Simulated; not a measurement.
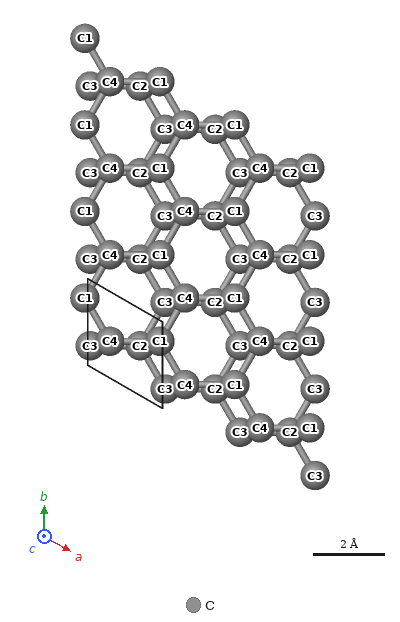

Fig. 1: The structure as given in the input (ball-and-stick view of the cell of the calculation, repeated 3 × 4 × 1, along the c axis; atoms are numbered from 1 in the order of the input).

**C: single-point calculation**

System: C (4 atoms in the cell).
Method: DFT PBEsol, scalar-relativistic, plane waves, PAW, PAW set soft_1, no spin polarisation.

The structure derives from a Materials Project entry. Figures and captions count atoms from 1; the log counts them from 0 in places.

The input:
```yaml
crystal:
  lattice:
    - [1.2294745828, -2.1290849001, 0.0]
    - [1.2294745828, 2.1290849001, 0.0]
    - [0.0, 0.0, 7.3778161753]
  atoms:
    - { symbol: C, position: [-0.0352655399, 0.7580739617, 0.7498447626] }
    - { symbol: C, position: [0.7019088459, 0.5752827323, 0.25015532] }
    - { symbol: C, position: [1.0352655399, 0.2419260383, 0.2501552374] }
    - { symbol: C, position: [0.2980911541, 0.4247172677, 0.74984468] }
basis:
  ecutwfc: 520.0
kpoints:
  mp_grid: { grid: [18, 18, 6] }
hamiltonian:
  xc: pbesol
  pseudopotentials: { kind: paw, paw: { folder: soft_1 } }
scf:
  occupations: { method: gaussian, width: 0.15 }
output:
  forces: true
  stress: true
  eigenvalues: true
  write_density: true
  write_potential: true
  elf: true
  volumetric_format: npy
```

Launch command:
```bash
dft run input.yaml --threads 4 --pin off --max-ram 8192MiB --backend cpu --events-out ev --progress --plain --runs-dir out
```

Log:
```
Warning: [file] the record states the generating functional pbe (its physics header spells it `PBE`), which answers neither for hamiltonian.xc's functional nor for the pbesol family's — results may be inconsistent (PPs are generated against a specific XC)
Engine: dft, x86_64-unknown-linux-gnu
Pseudopotentials: kind: paw
Pseudopotential: C, paw, valence charge 4, recommended cutoff 420 eV (normal), [file]
Functional definition: PBEsol
  exchange = pbesol_x
  correlation = pbesol_c
Crystal: 4 atoms, lattice volume = 38.625 Å³
Basis set: ecut = 520 eV, 1041 PW (Γ), exchange–correlation on 40×40×120 points (8 copies of the dense FFT grid, shifted against one another)
Bands: 12, of which v1, the nominal top of the filled ones, is band 8 counted from 1 (7 counted from 0)
Symmetry: 2 space group operations
Space group: P-1 (ITA 2), of the structure as read, at distance tolerance 3.4e-5 Å
k-points: 976 of 1944
Non-local potential: C, projectors of the file, l = 0: 2, l = 1: 2, l = 2: 1
PAW form: soft (Blöchl's): semilocal exchange-correlation on the pseudo side does not see the compensation charge
PAW frozen core: C, regenerated for the run's functional, and the local potential with it (the file was generated under x = pbe(κ = 0.804, μ = 0.2195149727645171), c = pbe(β = 0.06672455060314922))
PAW one-centre angular grid: C, 110 points (default); XC on 64 Gauss nodes
Initial density: superposition of atomic densities (chi_scale 0.1, normalization cell)
Initial wavefunctions: pseudopotential atomic-orbital guess
Functional: x = pbesol(κ = 0.804, μ = 0.12345679012345678), c = pbesol(β = 0.046)
SCF iter   1: F=—  HF=-988.967052 eV  |F-HF|=—  |Δ(HF+E_count)|=         —  Δρ=1.22e-1  dr2=5.05e0  ethr=3.10e-3  ⟨swp⟩=5.3  Hψ=67387  notcnv=0
preconditioner: auto → none  [metal: Δε(μ)=0.001 eV  Ē_g=16.365 eV  σ=0.150 eV  W_gap=0.00  n_scr=4 (ndim 8)  ℏωp=23.9 eV  f_vac=0.000  D(μ)=0.08/eV (n_scr^D=0)  sad-step TF]
SCF iter   2: F=—  HF=-987.725836 eV  |F-HF|=—  |Δ(HF+E_count)|=    1.24e0  Δρ=7.13e-2  dr2=2.13e0  ethr=3.10e-3  ⟨swp⟩=2.9  Hψ=31097  notcnv=0
SCF iter   3: F=—  HF=-986.758764 eV  |F-HF|=—  |Δ(HF+E_count)|=   9.67e-1  Δρ=7.36e-3  dr2=1.09e-2  ethr=3.10e-3  ⟨swp⟩=3.7  Hψ=37248  notcnv=0
SCF iter   4: F=—  HF=-986.767559 eV  |F-HF|=—  |Δ(HF+E_count)|=   8.80e-3  Δρ=7.70e-4  dr2=2.19e-4  ethr=6.82e-5  ⟨swp⟩=2.0  Hψ=23960  notcnv=0
SCF iter   5: F=—  HF=-986.767829 eV  |F-HF|=—  |Δ(HF+E_count)|=   2.70e-4  Δρ=1.14e-4  dr2=1.42e-5  ethr=1.37e-6  ⟨swp⟩=2.3  Hψ=18358  notcnv=0
SCF iter   6: F=—  HF=-986.767836 eV  |F-HF|=—  |Δ(HF+E_count)|=   6.68e-6  Δρ=5.81e-5  dr2=4.81e-6  ethr=8.88e-8  ⟨swp⟩=2.5  Hψ=19324  notcnv=0
SCF iter   7: F=—  HF=-986.767835 eV  |F-HF|=—  |Δ(HF+E_count)|=   8.70e-7  Δρ=1.35e-5  dr2=2.64e-7  ethr=3.01e-8  ⟨swp⟩=2.6  Hψ=15809  notcnv=0
SCF iter   8: F=-986.767835 eV  HF=-986.767835 eV  |F-HF|=3.15e-9  |Δ(HF+E_count)|=   1.79e-8  Δρ=2.53e-6  dr2=5.94e-9  ethr=6.25e-10  ⟨swp⟩=11.3  Hψ=93941  notcnv=0
SCF 1 converged in 8 iterations: F = -986.767835 eV  dr2 = 5.94e-9
  greatest PAW one-centre occupation: 0.673 electrons in one spin orbital (limit 2), on the C atom at site 3 (counted from 0), in its partial waves of l = 0
```

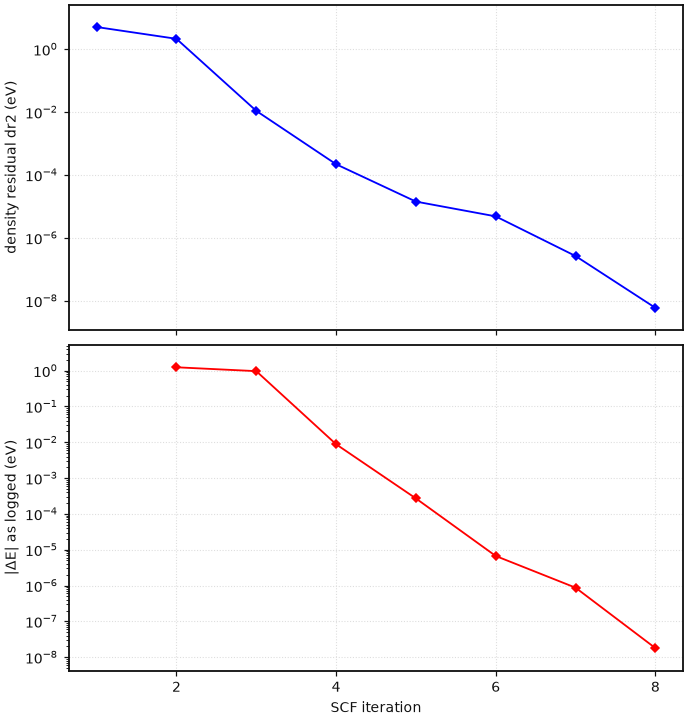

Fig. 2: Convergence of the self-consistent field: density residual dr2 and size of the energy change against the SCF iteration. The residual falls at every step.

```
SCF converged after 8 iterations
Free energy (F): -986.767835 eV
Harris-Foulkes:  -986.767835 eV  (|F-HF|=3.15e-9)
Internal energy: -986.767254 eV  (E = F + TS)
E sigma→0 (E₀):  -986.767544 eV
Entropy (-TS):   -0.000581 eV (-0.145 meV/atom)
Fermi energy:    5.978117 eV
--- Per-component energies (eV) ---
  E_band       = -50.749920
  E_kinetic    = 353.753716
  E_local      = -693.556350  (includes V_loc(G=0)·N_el)
  E_nonlocal   = 94.319967
  E_hartree    = 228.427595
  E_xc         = -186.225426
  E_vxc        = -230.204507  (∫ρ·V_xc dr)
  E_paw        = -384.918462  (= ΣΔE_a)
  E_vpaw       = -31.918317  (= ΣTr[D̂ρ^β])
  E_aug_tail   = -0.000002  (compensation charges beyond the density's cutoff)
  E_ewald      = -398.652694
  E_core_change = 0.084402  (= ΣΔE_core)
  E_smearing   = -0.000581  (= −TS)
  E_closure    = -0.000000  (closes the sum)
  Σ components = -986.767835   (vs F -986.767835, Δ=0.00e0)
--- Forces (eV/Å), atoms counted from 1 ---
  atom   1  C      0.00809373    -0.00463189     0.00017517
  atom   2  C     -0.00911946     0.00086411    -0.00018052
  atom   3  C     -0.00809373     0.00463189    -0.00017517
  atom   4  C      0.00911946    -0.00086411     0.00018052
  max |Σ_I F_I| component: 2.17e-19 eV/Å
--- Stress (GPa, compression-positive) ---
       -0.128896      -0.015125       0.001913
       -0.015125      -0.031058      -0.000609
        0.001913      -0.000609       0.397953
  P = ⅓ Tr σ = 0.0793 GPa (0.793 kbar)
--- Band table (eV; the first three rows and the last of 976) ---
  k-point 0: bands = ["-13.6365", "-13.4943", "-2.3049", "-1.0974", "2.9887", "2.9907", "2.9914", "2.9984", "9.4157", "14.3262", "14.3360", "14.3473"]
  k-point 1: bands = ["-13.6273", "-13.5041", "-2.2344", "-1.1918", "2.9890", "2.9910", "2.9913", "2.9978", "9.6633", "13.7877", "14.3379", "14.3477"]
  k-point 2: bands = ["-13.6019", "-13.5308", "-2.0357", "-1.4372", "2.9898", "2.9909", "2.9922", "2.9962", "10.3627", "12.6331", "14.3434", "14.3487"]
  k-point 975: bands = ["-8.2470", "-8.2465", "-7.3103", "-7.3099", "-0.4462", "-0.4461", "3.5940", "3.5973", "7.6159", "7.6194", "13.4157", "13.4159"]
```

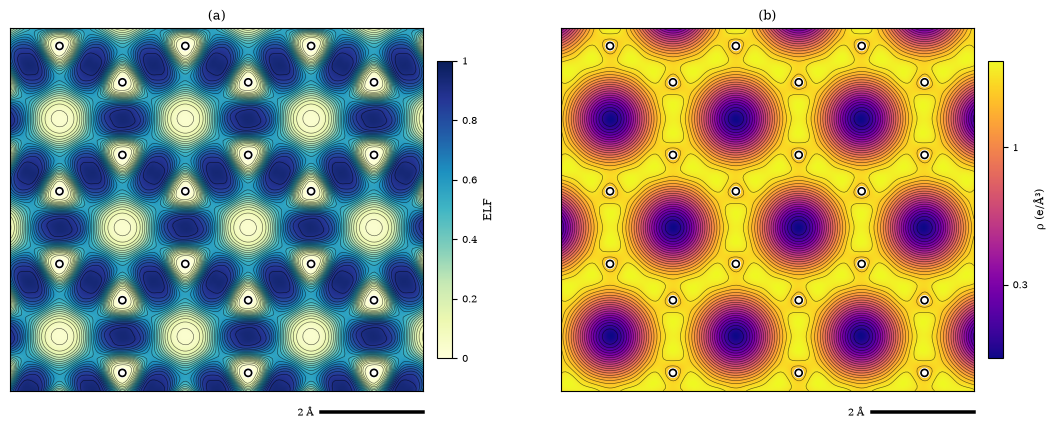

Fig. 3: (a) electron localisation function; (b) valence electron density on the (010) plane of the conventional cell. Circles mark the nuclei in the plane (C). The section cuts through C sites. C–C (1.42 Å): ρ at the midpoint is about 2 e/Å³, a local maximum along the line; the ELF peaks at about 0.95 between the atoms (localised, shared-pair bonding). Away from the nuclei the density in this plane falls to 0.16 e/Å³ at its lowest. The fields are those of the smooth PAW valence density.

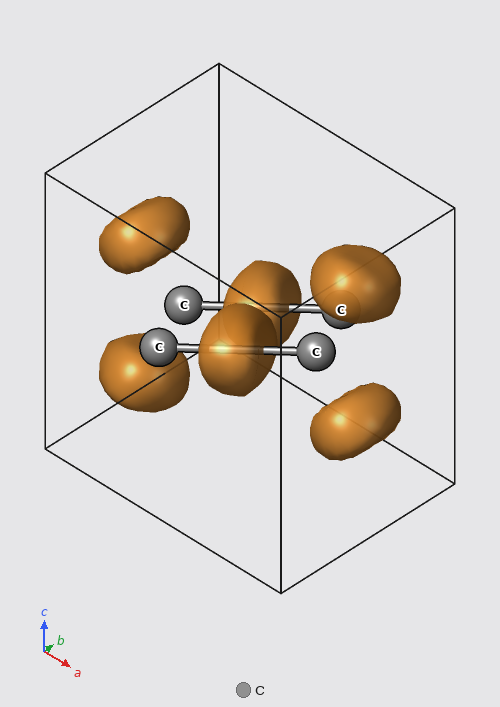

Fig. 4: Isosurface of the ELF at 0.8 (orange), seen slightly off an axis. Only the valence region is drawn (cores and ρ < 0.01 e/Å³ removed). Sticks mark near contacts. The outline is the cell set on symmetry axes. Values along the shortest contacts:

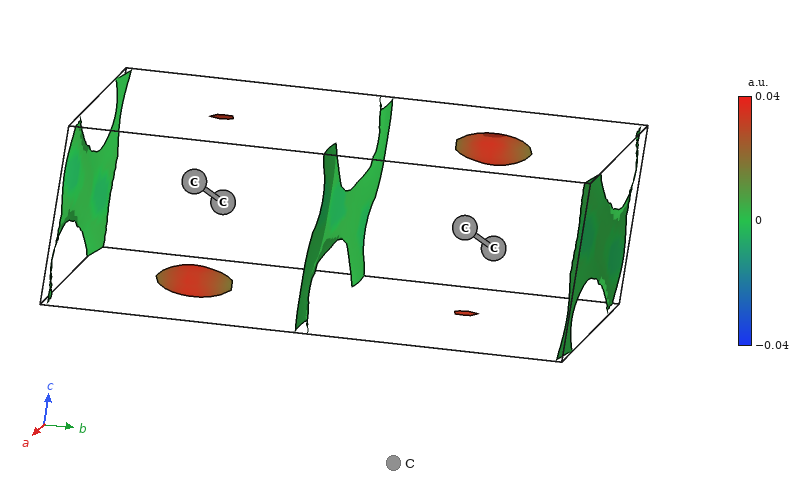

Fig. 5: Non-covalent interaction (NCI) plot: the surface where the reduced density gradient is 0.5, for densities under 0.05 a.u., coloured by sign(λ₂)ρ; seen slightly off an axis. The outline is the cell set on symmetry axes. Sheets between layers or molecules: weak, van der Waals-like contact (green) (×2); inside the ring or cage of C: steric crowding (red) (×2).

Summary:

```csv
quantity,value
outcome,converged
space group (tolerance 0.01 Å),P2₁/m (11)
electrons treated,16
free energy,−986.7678 eV
Fermi energy,5.978 eV
gap on the k-point mesh,none (metallic)
pressure,0.08 GPa
largest force (length of the vector),0.009 eV/Å
hardware,"4 threads of AMD EPYC (Zen 3), 32 GiB of memory available, shared host"
wall time,9.2 s (CPU time 35 s)
peak memory,0.84 GiB
```

Notes:

The program warns: the PAW datasets were made with another functional.
